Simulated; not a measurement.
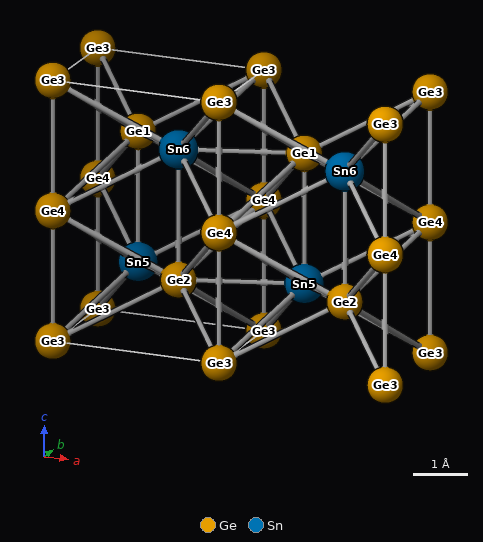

*The starting structure (ball-and-stick view of the cell of the calculation, repeated 2 × 1 × 1, seen slightly off an axis; atoms are numbered from 1 in the order of the input). An atom can appear more than once, as a periodic image.*

SnGe$_{2}$: geometry relaxation (part 1 of 3)

The run: geometry relaxation of SnGe$_{2}$ (6 atoms in the cell). Method and program: DFT PBEsol, scalar-relativistic, plane waves, PAW, no spin polarisation.

The structure was made by swapping elements on the sites of another compound; it need not be a known phase. It belongs to a series of runs on one base structure; here: Ti -> Ge on all its sites, cell and atoms relaxed. Figures and captions count atoms from 1; the log counts them from 0 in places.

## Input
```yaml
crystal:
  lattice:
    - [4.1216604751, 0.0, 0.0]
    - [-2.0608302375, 3.5694626773, 0.0]
    - [0.0, 0.0, 4.8877589023]
  atoms:
    - { symbol: Ge, position: [0.3333333333, 0.6666666667, 0.75] }
    - { symbol: Ge, position: [0.6666666667, 0.3333333333, 0.25] }
    - { symbol: Ge, position: [0.0, 0.0, 0.0] }
    - { symbol: Ge, position: [0.0, 0.0, 0.5] }
    - { symbol: Sn, position: [0.3333333333, 0.6666666667, 0.25] }
    - { symbol: Sn, position: [0.6666666667, 0.3333333333, 0.75] }
basis:
  ecutwfc: 420
kpoints:
  mp_grid: { grid: [6, 6, 4] }
hamiltonian:
  xc: pbesol
scf:
  occupations: { method: gaussian, width: 0.1 }
output:
  forces: true
  stress: true
  eigenvalues: true
relax:
  adjacent_minimum: "off"
  f_tol: 0.05
  max_steps: 60
  cell: { stress_tol: 0.5 }
```

Run on 1 thread of Arm Neoverse V1, 24 GiB of memory available, shared host.

Run as:
```bash
dft run input.yaml --threads 1 --pin off --max-ram 2560MiB --backend cpu --events-out ev --progress --plain --runs-dir out
```

## Output
```
Engine: dft, aarch64-unknown-linux-gnu
Pseudopotentials: kind: paw
Pseudopotential: Ge, paw, valence charge 14, recommended cutoff 420 eV (normal), Ge.paw
Pseudopotential: Sn, paw, valence charge 14, recommended cutoff 420 eV (normal), Sn.paw
Functional definition: PBEsol
  exchange = pbesol_x
  correlation = pbesol_c
Crystal: 6 atoms, lattice volume = 71.909 Å³
Basis set: ecut = 420 eV, 1397 PW (Γ), exchange–correlation on 60×60×72 points (8 copies of the dense FFT grid, shifted against one another)
Bands: 51, of which v1, the nominal top of the filled ones, is band 42 counted from 1 (41 counted from 0)
Symmetry: 24 space group operations
Space group: P63/mmc (ITA 194), of the structure as read, at distance tolerance 4.2e-5 Å
k-points: 21 of 144
Non-local potential: Ge, projectors of the file, l = 0: 2, l = 1: 2, l = 2: 3, l = 3: 1
Non-local potential: Sn, projectors of the file, l = 0: 2, l = 1: 2, l = 2: 2, l = 3: 2
PAW form: soft (Blöchl's): semilocal exchange-correlation on the pseudo side does not see the compensation charge
PAW frozen core: Ge, regenerated for the run's functional, and the local potential with it (the file was generated under x = pbe(κ = 0.804, μ = 0.2195149727645171), c = pbe(β = 0.06672455060314922))
PAW frozen core: Sn, regenerated for the run's functional, and the local potential with it (the file was generated under x = pbe(κ = 0.804, μ = 0.2195149727645171), c = pbe(β = 0.06672455060314922))
PAW one-centre angular grid: Ge, 590 points (default); XC on 64 Gauss nodes
PAW one-centre angular grid: Sn, 590 points (default); XC on 64 Gauss nodes
Initial density: superposition of atomic densities (neutral atoms: chi_scale 0, normalization atom), corrected by the library's trained network
Initial wavefunctions: pseudopotential atomic-orbital guess
Functional: x = pbesol(κ = 0.804, μ = 0.12345679012345678), c = pbesol(β = 0.046)
SCF iter   1: F=—  HF=-28898.168024 eV  |F-HF|=—  |Δ(HF+E_count)|=         —  Δρ=1.03e-2  dr2=6.29e-2  ethr=1.77e-3  ⟨swp⟩=7.7  Hψ=4231  notcnv=0  defer=9
preconditioner: auto → Kerker (q_TF=auto, 2.800 Å⁻¹)  [metal: Δε(μ)=0.056 eV  Ē_g=23.798 eV  σ=0.100 eV  W_gap=0.30  n_scr=22 (ndim 8)  ℏωp=40.1 eV  f_vac=0.000  D(μ)=2.26/eV (n_scr^D=20)]
SCF iter   2: F=—  HF=-28898.145150 eV  |F-HF|=—  |Δ(HF+E_count)|=   2.29e-2  Δρ=5.16e-3  dr2=1.91e-2  ethr=7.49e-5  ⟨swp⟩=2.2  Hψ=1936  notcnv=0  defer=15
SCF iter   3: F=—  HF=-28898.138045 eV  |F-HF|=—  |Δ(HF+E_count)|=   7.10e-3  Δρ=2.16e-3  dr2=3.53e-3  ethr=2.28e-5  ⟨swp⟩=2.7  Hψ=1813  notcnv=0  defer=16
SCF iter   4: F=—  HF=-28898.136486 eV  |F-HF|=—  |Δ(HF+E_count)|=   1.56e-3  Δρ=3.97e-4  dr2=8.00e-5  ethr=4.21e-6  ⟨swp⟩=2.0  Hψ=1894  notcnv=0  defer=16
SCF iter   5: F=—  HF=-28898.136484 eV  |F-HF|=—  |Δ(HF+E_count)|=   1.96e-6  Δρ=1.29e-4  dr2=6.72e-6  ethr=9.52e-8  ⟨swp⟩=2.0  Hψ=1905  notcnv=0  defer=16
SCF iter   6: F=—  HF=-28898.136484 eV  |F-HF|=—  |Δ(HF+E_count)|=  6.91e-10  Δρ=2.44e-5  dr2=3.85e-7  ethr=8.00e-9  ⟨swp⟩=2.0  Hψ=1902  notcnv=0  defer=16
SCF iter   7: F=—  HF=-28898.136484 eV  |F-HF|=—  |Δ(HF+E_count)|=   4.02e-8  Δρ=9.39e-6  dr2=4.34e-8  ethr=1.19e-10  ⟨swp⟩=10.0  Hψ=4824  notcnv=0
SCF iter   8: F=-28898.136483 eV  HF=-28898.136483 eV  |F-HF|=1.72e-9  |Δ(HF+E_count)|=   9.59e-8  Δρ=2.59e-6  dr2=4.09e-9  ethr=5.16e-11  ⟨swp⟩=4.0  Hψ=3170  notcnv=0
SCF 1 converged in 8 iterations: F = -28898.136483 eV  dr2 = 4.09e-9
  greatest PAW one-centre occupation: 0.999 electrons in one spin orbital (limit 2), on the Ge atom at site 1 (counted from 0), in its partial waves of l = 2
relax step   1: F+E_penalty+E_count = -28898.13648344 eV  Δ(F+E_penalty+E_count) = +0.000e0 eV  max|allowed force component| = 8.250e-17 eV/Å  Δτ_max = 0.0000 Å  P = +141.164 GPa  Ω = 71.909 Å³  (8 SCF iters, dr2 threshold 1.00e-7 eV, accepted)
Crystal: 6 atoms, lattice volume = 82.814 Å³
Basis set: ecut = 420 eV, 1595 PW (Γ), exchange–correlation on 60×60×72 points (8 copies of the dense FFT grid, shifted against one another)
Initial density: handed on by an earlier stage of this run
Initial wavefunctions: those handed on with the density
iter 1 solved again at ethr=5.15e-5 eV; its pass at ethr=3.10e-3 eV (dr2=4.33e-2 eV) is discarded
SCF iter   1: F=—  HF=-28905.315399 eV  |F-HF|=—  |Δ(HF+E_count)|=         —  Δρ=6.85e-3  dr2=4.32e-2  ethr=5.15e-5  ⟨swp⟩=1.3  Hψ=5976  notcnv=0
preconditioner: auto → Resta (q_TF=auto, 2.735 Å⁻¹)  ε∞=3.6  [insulator: Δε(μ)=0.150 eV  Ē_g=23.182 eV  σ=0.100 eV  W_gap=0.70  n_scr=22 (ndim 8)  ℏωp=37.4 eV  f_vac=0.000  D(μ)=2.02/eV (n_scr^D=20)  ε∞_Penn≈3.6]
SCF iter   2: F=—  HF=-28905.308140 eV  |F-HF|=—  |Δ(HF+E_count)|=   7.26e-3  Δρ=3.99e-3  dr2=1.26e-2  ethr=5.14e-5  ⟨swp⟩=1.1  Hψ=1093  notcnv=0
SCF iter   3: F=—  HF=-28905.305389 eV  |F-HF|=—  |Δ(HF+E_count)|=   2.75e-3  Δρ=7.29e-4  dr2=2.20e-4  ethr=1.50e-5  ⟨swp⟩=2.5  Hψ=1976  notcnv=0
SCF iter   4: F=—  HF=-28905.305159 eV  |F-HF|=—  |Δ(HF+E_count)|=   2.30e-4  Δρ=1.88e-4  dr2=1.75e-5  ethr=2.62e-7  ⟨swp⟩=2.0  Hψ=1962  notcnv=0
SCF iter   5: F=—  HF=-28905.305157 eV  |F-HF|=—  |Δ(HF+E_count)|=   2.40e-6  Δρ=7.21e-5  dr2=1.70e-6  ethr=2.08e-8  ⟨swp⟩=2.0  Hψ=1957  notcnv=0
SCF iter   6: F=-28905.305157 eV  HF=-28905.305157 eV  |F-HF|=7.96e-9  |Δ(HF+E_count)|=   1.57e-8  Δρ=7.25e-6  dr2=2.41e-8  ethr=7.14e-10  ⟨swp⟩=6.5  Hψ=4047  notcnv=0
SCF 2 converged in 6 iterations: F = -28905.305157 eV  dr2 = 2.41e-8
  greatest PAW one-centre occupation: 0.998 electrons in one spin orbital (limit 2), on the Ge atom at site 1 (counted from 0), in its partial waves of l = 2
relax step   2: F+E_penalty+E_count = -28905.30515678 eV  Δ(F+E_penalty+E_count) = -7.169e0 eV  max|allowed force component| = 3.624e-17 eV/Å  Δτ_max = 0.0000 Å  P = +76.269 GPa  Ω = 82.814 Å³  energy of the carried Pulay correction = -1.239e-2 eV  (6 SCF iters, dr2 threshold 6.00e-7 eV, accepted)
Crystal: 6 atoms, lattice volume = 94.921 Å³
Basis set: ecut = 420 eV, 1847 PW (Γ), exchange–correlation on 60×60×72 points (8 copies of the dense FFT grid, shifted against one another)
iter 1 solved again at ethr=3.43e-5 eV; its pass at ethr=3.10e-3 eV (dr2=2.88e-2 eV) is discarded
SCF iter   1: F=—  HF=-28909.423871 eV  |F-HF|=—  |Δ(HF+E_count)|=         —  Δρ=5.21e-3  dr2=2.90e-2  ethr=3.43e-5  ⟨swp⟩=1.8  Hψ=6176  notcnv=0
preconditioner: auto → Resta (q_TF=auto, 2.673 Å⁻¹)  ε∞=3.4  [insulator: Δε(μ)=0.217 eV  Ē_g=22.438 eV  σ=0.100 eV  W_gap=0.83  n_scr=22 (ndim 8)  ℏωp=34.9 eV  f_vac=0.000  D(μ)=2.27/eV (n_scr^D=20)  ε∞_Penn≈3.4]
SCF iter   2: F=—  HF=-28909.418868 eV  |F-HF|=—  |Δ(HF+E_count)|=   5.00e-3  Δρ=3.06e-3  dr2=8.12e-3  ethr=3.43e-5  ⟨swp⟩=2.1  Hψ=1475  notcnv=0
SCF iter   3: F=—  HF=-28909.417352 eV  |F-HF|=—  |Δ(HF+E_count)|=   1.52e-3  Δρ=6.75e-4  dr2=2.49e-4  ethr=9.67e-6  ⟨swp⟩=2.0  Hψ=1932  notcnv=0
SCF iter   4: F=—  HF=-28909.417020 eV  |F-HF|=—  |Δ(HF+E_count)|=   3.33e-4  Δρ=1.63e-4  dr2=1.43e-5  ethr=2.97e-7  ⟨swp⟩=2.0  Hψ=1965  notcnv=0
SCF iter   5: F=—  HF=-28909.417020 eV  |F-HF|=—  |Δ(HF+E_count)|=   5.77e-7  Δρ=4.30e-5  dr2=9.84e-7  ethr=1.70e-8  ⟨swp⟩=2.7  Hψ=1990  notcnv=0
SCF iter   6: F=-28909.417020 eV  HF=-28909.417020 eV  |F-HF|=1.46e-10  |Δ(HF+E_count)|=   7.43e-8  Δρ=3.58e-6  dr2=5.52e-9  ethr=7.14e-10  ⟨swp⟩=6.2  Hψ=3977  notcnv=0
SCF 3 converged in 6 iterations: F = -28909.417020 eV  dr2 = 5.52e-9
  greatest PAW one-centre occupation: 0.998 electrons in one spin orbital (limit 2), on the Ge atom at site 3 (counted from 0), in its partial waves of l = 2
relax step   3: F+E_penalty+E_count = -28909.41702016 eV  Δ(F+E_penalty+E_count) = -4.112e0 eV  max|allowed force component| = 1.093e-16 eV/Å  Δτ_max = 0.0000 Å  P = +36.740 GPa  Ω = 94.921 Å³  energy of the carried Pulay correction = -2.427e-2 eV  (6 SCF iters, dr2 threshold 6.00e-7 eV, accepted)
Crystal: 6 atoms, lattice volume = 108.463 Å³
Basis set: ecut = 420 eV, 2089 PW (Γ), exchange–correlation on 60×60×72 points (8 copies of the dense FFT grid, shifted against one another)
iter 1 solved again at ethr=2.38e-5 eV; its pass at ethr=3.10e-3 eV (dr2=2.00e-2 eV) is discarded
SCF iter   1: F=—  HF=-28911.359265 eV  |F-HF|=—  |Δ(HF+E_count)|=         —  Δρ=4.36e-3  dr2=2.05e-2  ethr=2.38e-5  ⟨swp⟩=1.8  Hψ=6085  notcnv=0
preconditioner: auto → Kerker (q_TF=auto, 2.615 Å⁻¹)  [metal: Δε(μ)=0.055 eV  Ē_g=21.829 eV  σ=0.100 eV  W_gap=0.30  n_scr=22 (ndim 8)  ℏωp=32.7 eV  f_vac=0.000  D(μ)=2.59/eV (n_scr^D=20)]
SCF iter   2: F=—  HF=-28911.354596 eV  |F-HF|=—  |Δ(HF+E_count)|=   4.67e-3  Δρ=3.01e-3  dr2=9.54e-3  ethr=2.38e-5  ⟨swp⟩=2.0  Hψ=1514  notcnv=0
SCF iter   3: F=—  HF=-28911.352497 eV  |F-HF|=—  |Δ(HF+E_count)|=   2.10e-3  Δρ=9.41e-4  dr2=1.06e-3  ethr=1.14e-5  ⟨swp⟩=3.0  Hψ=2023  notcnv=0
SCF iter   4: F=—  HF=-28911.351928 eV  |F-HF|=—  |Δ(HF+E_count)|=   5.68e-4  Δρ=1.78e-4  dr2=2.99e-5  ethr=1.26e-6  ⟨swp⟩=2.0  Hψ=1962  notcnv=0
SCF iter   5: F=—  HF=-28911.352000 eV  |F-HF|=—  |Δ(HF+E_count)|=   7.15e-5  Δρ=3.27e-5  dr2=9.09e-7  ethr=3.56e-8  ⟨swp⟩=2.0  Hψ=1543  notcnv=0
SCF iter   6: F=-28911.351999 eV  HF=-28911.352000 eV  |F-HF|=1.37e-7  |Δ(HF+E_count)|=   3.32e-7  Δρ=1.21e-5  dr2=1.53e-7  ethr=7.14e-10  ⟨swp⟩=6.5  Hψ=4259  notcnv=0
SCF 4 converged in 6 iterations: F = -28911.351999 eV  dr2 = 1.53e-7
  greatest PAW one-centre occupation: 0.998 electrons in one spin orbital (limit 2), on the Ge atom at site 2 (counted from 0), in its partial waves of l = 2
relax step   4: F+E_penalty+E_count = -28911.35199945 eV  Δ(F+E_penalty+E_count) = -1.935e0 eV  max|allowed force component| = 1.860e-17 eV/Å  Δτ_max = 0.0000 Å  P = +11.251 GPa  Ω = 108.463 Å³  energy of the carried Pulay correction = -3.571e-2 eV  (6 SCF iters, dr2 threshold 6.00e-7 eV, accepted)
Crystal: 6 atoms, lattice volume = 119.987 Å³
Basis set: ecut = 420 eV, 2305 PW (Γ), exchange–correlation on 60×60×72 points (8 copies of the dense FFT grid, shifted against one another)
iter 1 solved again at ethr=1.03e-5 eV; its pass at ethr=3.10e-3 eV (dr2=8.66e-3 eV) is discarded
SCF iter   1: F=—  HF=-28911.589025 eV  |F-HF|=—  |Δ(HF+E_count)|=         —  Δρ=2.96e-3  dr2=9.00e-3  ethr=1.03e-5  ⟨swp⟩=1.5  Hψ=5890  notcnv=0
preconditioner: auto → Kerker (q_TF=auto, 2.571 Å⁻¹)  [metal: Δε(μ)=0.085 eV  Ē_g=21.448 eV  σ=0.100 eV  W_gap=0.42  n_scr=28 (ndim 8)  ℏωp=31.1 eV  f_vac=0.000  D(μ)=2.96/eV (n_scr^D=20)]
SCF iter   2: F=—  HF=-28911.581243 eV  |F-HF|=—  |Δ(HF+E_count)|=   7.78e-3  Δρ=2.17e-3  dr2=4.69e-3  ethr=1.03e-5  ⟨swp⟩=2.0  Hψ=1928  notcnv=0
SCF iter   3: F=—  HF=-28911.580206 eV  |F-HF|=—  |Δ(HF+E_count)|=   1.04e-3  Δρ=1.06e-3  dr2=1.32e-3  ethr=5.58e-6  ⟨swp⟩=1.0  Hψ=1071  notcnv=0
SCF iter   4: F=—  HF=-28911.579696 eV  |F-HF|=—  |Δ(HF+E_count)|=   5.10e-4  Δρ=1.03e-4  dr2=9.01e-6  ethr=1.57e-6  ⟨swp⟩=2.0  Hψ=1309  notcnv=0
SCF iter   5: F=—  HF=-28911.579944 eV  |F-HF|=—  |Δ(HF+E_count)|=   2.49e-4  Δρ=3.46e-5  dr2=1.31e-6  ethr=1.07e-8  ⟨swp⟩=2.0  Hψ=1964  notcnv=0
SCF iter   6: F=-28911.579943 eV  HF=-28911.579944 eV  |F-HF|=1.56e-7  |Δ(HF+E_count)|=   6.60e-7  Δρ=1.37e-5  dr2=1.68e-7  ethr=7.14e-10  ⟨swp⟩=7.2  Hψ=4639  notcnv=0
SCF 5 converged in 6 iterations: F = -28911.579943 eV  dr2 = 1.68e-7
  greatest PAW one-centre occupation: 0.997 electrons in one spin orbital (limit 2), on the Ge atom at site 2 (counted from 0), in its partial waves of l = 2
relax step   5: F+E_penalty+E_count = -28911.57994341 eV  Δ(F+E_penalty+E_count) = -2.279e-1 eV  max|allowed force component| = 3.662e-17 eV/Å  Δτ_max = 0.0000 Å  P = -4.193 GPa  Ω = 119.987 Å³  energy of the carried Pulay correction = -4.422e-2 eV  (6 SCF iters, dr2 threshold 6.00e-7 eV, accepted)
Crystal: 6 atoms, lattice volume = 116.625 Å³
Basis set: ecut = 420 eV, 2257 PW (Γ), exchange–correlation on 60×60×72 points (8 copies of the dense FFT grid, shifted against one another)
iter 1 solved again at ethr=7.10e-7 eV; its pass at ethr=3.10e-3 eV (dr2=5.96e-4 eV) is discarded
SCF iter   1: F=—  HF=-28911.627991 eV  |F-HF|=—  |Δ(HF+E_count)|=         —  Δρ=8.42e-4  dr2=6.58e-4  ethr=7.10e-7  ⟨swp⟩=2.1  Hψ=5614  notcnv=0
preconditioner: auto → Kerker (q_TF=auto, 2.583 Å⁻¹)  [metal: Δε(μ)=0.029 eV  Ē_g=21.563 eV  σ=0.100 eV  W_gap=0.16  n_scr=22 (ndim 8)  ℏωp=31.5 eV  f_vac=0.000  D(μ)=3.04/eV (n_scr^D=20)]
SCF iter   2: F=—  HF=-28911.627091 eV  |F-HF|=—  |Δ(HF+E_count)|=   9.01e-4  Δρ=6.33e-4  dr2=3.53e-4  ethr=7.10e-7  ⟨swp⟩=2.0  Hψ=1963  notcnv=0
SCF iter   3: F=—  HF=-28911.627203 eV  |F-HF|=—  |Δ(HF+E_count)|=   1.12e-4  Δρ=3.27e-4  dr2=1.10e-4  ethr=4.20e-7  ⟨swp⟩=1.0  Hψ=1071  notcnv=0
SCF iter   4: F=—  HF=-28911.627160 eV  |F-HF|=—  |Δ(HF+E_count)|=   4.29e-5  Δρ=2.91e-5  dr2=7.52e-7  ethr=1.31e-7  ⟨swp⟩=2.0  Hψ=1308  notcnv=0
SCF iter   5: F=-28911.627160 eV  HF=-28911.627161 eV  |F-HF|=1.60e-7  |Δ(HF+E_count)|=   8.56e-7  Δρ=1.08e-5  dr2=1.13e-7  ethr=7.14e-10  ⟨swp⟩=6.4  Hψ=4554  notcnv=0
SCF 6 converged in 5 iterations: F = -28911.627160 eV  dr2 = 1.13e-7
relax step   6: F+E_penalty+E_count = -28911.62716043 eV  Δ(F+E_penalty+E_count) = -4.722e-2 eV  max|allowed force component| = 2.005e-17 eV/Å  Δτ_max = 0.0000 Å  P = +0.047 GPa  Ω = 116.625 Å³  energy of the carried Pulay correction = -4.183e-2 eV  (5 SCF iters, dr2 threshold 6.00e-7 eV, accepted)
Basis set: ecut = 420 eV, 2257 PW (Γ), exchange–correlation on 72×72×80 points (8 copies of the dense FFT grid, shifted against one another)
Initial wavefunctions: pseudopotential atomic-orbital guess (no wavefunctions were taken with the density)
iter 1 solved again at ethr=5.51e-6 eV; its pass at ethr=3.10e-3 eV (dr2=4.63e-3 eV) is discarded
SCF iter   1: F=—  HF=-28911.984005 eV  |F-HF|=—  |Δ(HF+E_count)|=         —  Δρ=1.09e-2  dr2=4.01e-3  ethr=5.51e-6  ⟨swp⟩=2.0  Hψ=5636  notcnv=0
preconditioner: auto → Kerker (q_TF=auto, 2.583 Å⁻¹)  [metal: Δε(μ)=0.023 eV  Ē_g=21.554 eV  σ=0.100 eV  W_gap=0.13  n_scr=22 (ndim 8)  ℏωp=31.5 eV  f_vac=0.000  D(μ)=3.04/eV (n_scr^D=20)]
SCF iter   2: F=—  HF=-28912.062906 eV  |F-HF|=—  |Δ(HF+E_count)|=   7.89e-2  Δρ=5.85e-3  dr2=3.34e-3  ethr=4.78e-6  ⟨swp⟩=2.0  Hψ=1965  notcnv=0
SCF iter   3: F=—  HF=-28912.086731 eV  |F-HF|=—  |Δ(HF+E_count)|=   2.38e-2  Δρ=2.48e-3  dr2=7.84e-4  ethr=3.97e-6  ⟨swp⟩=1.0  Hψ=1071  notcnv=0
SCF iter   4: F=—  HF=-28912.091208 eV  |F-HF|=—  |Δ(HF+E_count)|=   4.48e-3  Δρ=2.32e-4  dr2=2.79e-5  ethr=9.34e-7  ⟨swp⟩=1.1  Hψ=1073  notcnv=0
SCF iter   5: F=—  HF=-28912.091275 eV  |F-HF|=—  |Δ(HF+E_count)|=   6.67e-5  Δρ=3.87e-5  dr2=1.94e-6  ethr=3.32e-8  ⟨swp⟩=2.0  Hψ=1964  notcnv=0
SCF iter   6: F=—  HF=-28912.091271 eV  |F-HF|=—  |Δ(HF+E_count)|=   4.26e-6  Δρ=1.95e-5  dr2=2.45e-7  ethr=2.31e-9  ⟨swp⟩=2.0  Hψ=1962  notcnv=0
SCF iter   7: F=—  HF=-28912.091271 eV  |F-HF|=—  |Δ(HF+E_count)|=   7.56e-8  Δρ=7.81e-6  dr2=5.26e-8  ethr=2.91e-10  ⟨swp⟩=2.0  Hψ=1948  notcnv=0
SCF iter   8: F=-28912.091271 eV  HF=-28912.091271 eV  |F-HF|=1.94e-9  |Δ(HF+E_count)|=   1.45e-8  Δρ=2.04e-6  dr2=3.97e-9  ethr=7.14e-12  ⟨swp⟩=3.2  Hψ=4179  notcnv=0
SCF 7 converged in 8 iterations: F = -28912.091271 eV  dr2 = 3.97e-9
relax step   7: F+E_penalty+E_count = -28912.09127080 eV  Δ(F+E_penalty+E_count) = -4.641e-1 eV  max|allowed force component| = 2.197e-17 eV/Å  Δτ_max = 0.0000 Å  P = +6.489 GPa  Ω = 116.625 Å³  stress off target by 6.77e0 GPa  SCF on the basis re-selected at this cell (its energy is not comparable with the rows above)  (8 SCF iters)
basis re-selected at this cell: Δ(F+E_penalty+E_count) = -4.641e-1 eV, ΔP = +6.441 GPa vs the last step (what re-selecting the basis moved, of the pressure what is left beyond the Pulay correction that the steps carried, after the strain that the cell walked since its last selection, with what the two solves' SCF thresholds leave and, on support functions, any second-order correction that the steps lacked; it is no measure of the basis error at this ecutwfc). The dense FFT grid was sized anew with the basis: this SCF ran on 36×36×40 points, the steps before it on 30×30×36, so part of this shift can come from that change (see relax.cell in the input reference). This SCF's stress stands 6.77e0 GPa from its target on what of the cell is left free (relax.cell.stress_tol is 5.00e-1 GPa) and its largest allowed force component is 2.20e-17 eV/Å (relax.f_tol is 5.00e-2 eV/Å): not within both, so this SCF does not close the relaxation
Crystal: 6 atoms, lattice volume = 121.664 Å³
Basis set: ecut = 420 eV, 2401 PW (Γ), exchange–correlation on 72×72×80 points (8 copies of the dense FFT grid, shifted against one another)
iter 1 solved again at ethr=1.20e-6 eV; its pass at ethr=3.10e-3 eV (dr2=1.01e-3 eV) is discarded
SCF iter   1: F=—  HF=-28912.233605 eV  |F-HF|=—  |Δ(HF+E_count)|=         —  Δρ=1.00e-3  dr2=1.32e-3  ethr=1.20e-6  ⟨swp⟩=3.0  Hψ=6000  notcnv=0
preconditioner: auto → Kerker (q_TF=auto, 2.565 Å⁻¹)  [metal: Δε(μ)=0.053 eV  Ē_g=21.332 eV  σ=0.100 eV  W_gap=0.28  n_scr=28 (ndim 8)  ℏωp=30.9 eV  f_vac=0.000  D(μ)=3.00/eV (n_scr^D=20)]
SCF iter   2: F=—  HF=-28912.233545 eV  |F-HF|=—  |Δ(HF+E_count)|=   5.99e-5  Δρ=6.50e-4  dr2=5.39e-4  ethr=1.20e-6  ⟨swp⟩=1.1  Hψ=1078  notcnv=0
SCF iter   3: F=—  HF=-28912.233510 eV  |F-HF|=—  |Δ(HF+E_count)|=   3.51e-5  Δρ=9.31e-5  dr2=1.36e-5  ethr=6.41e-7  ⟨swp⟩=2.0  Hψ=1275  notcnv=0
SCF iter   4: F=—  HF=-28912.233505 eV  |F-HF|=—  |Δ(HF+E_count)|=   5.16e-6  Δρ=3.36e-5  dr2=1.24e-6  ethr=1.62e-8  ⟨swp⟩=2.0  Hψ=1963  notcnv=0
SCF iter   5: F=-28912.233505 eV  HF=-28912.233505 eV  |F-HF|=1.23e-7  |Δ(HF+E_count)|=   2.60e-7  Δρ=9.73e-6  dr2=8.67e-8  ethr=7.14e-10  ⟨swp⟩=7.1  Hψ=4714  notcnv=0
SCF 8 converged in 5 iterations: F = -28912.233505 eV  dr2 = 8.67e-8
```

Timing: the PBEsol cell relaxation behind this (6 atoms in its input) took 70 s of wall time on one thread of Arm Neoverse V1. The machine was shared, and the program was a development build.
